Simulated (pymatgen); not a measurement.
# Cs₄PbBr₆: X-ray and neutron lines compared

Cs₄PbBr₆, trigonal, space group R3̄c (No. 167), with a = 13.722 Å and c = 17.299 Å. Both patterns were computed from this one structure by kinematic theory, for Cu Kα radiation (1.5418 Å) and neutrons of 2.41 Å (nuclear scattering alone). The axis d doesn’t depend on the wavelength, so lines of the same planes stand at the same place.

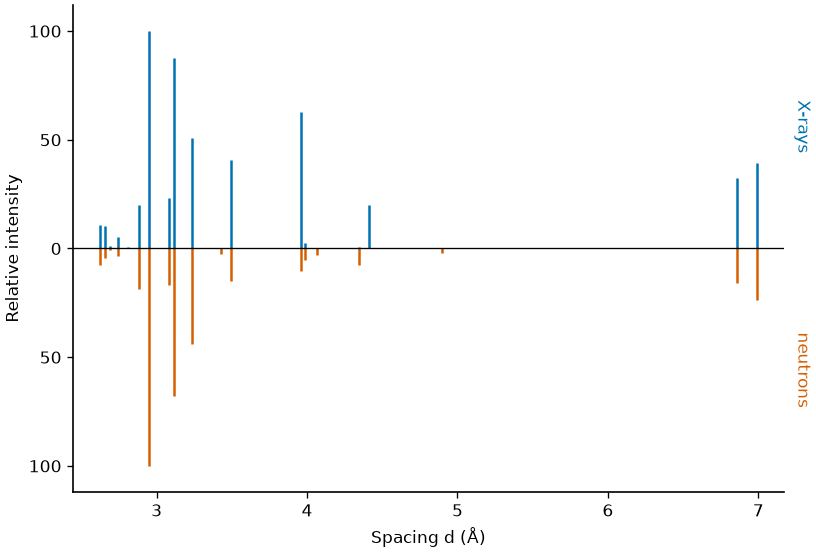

(223), at d = 2.948 Å, is the strongest line with both in the range shown. (300) goes from 63 % with X-rays to 10 % with neutrons. X-rays scatter from electrons, so Pb with 82 of them outweighs Br with 35, and the atoms' scattering falls off towards small d. Neutrons scatter from nuclei, without such a fall-off, and with scattering lengths that have nothing to do with the number of electrons: 9.4 fm for Pb, 5.4 fm for Cs and 6.8 fm for Br. Both patterns are scaled to their strongest line in the range shown; lines under about 0.5 % are missing.

Run times and hardware (pymatgen, Cs4PbBr6), all on 1 thread of Arm Neoverse V2, shared host:

| run | wall time |
| --- | --- |
| X-ray powder pattern | 1.4 s |
| neutron powder pattern | 1.3 s |
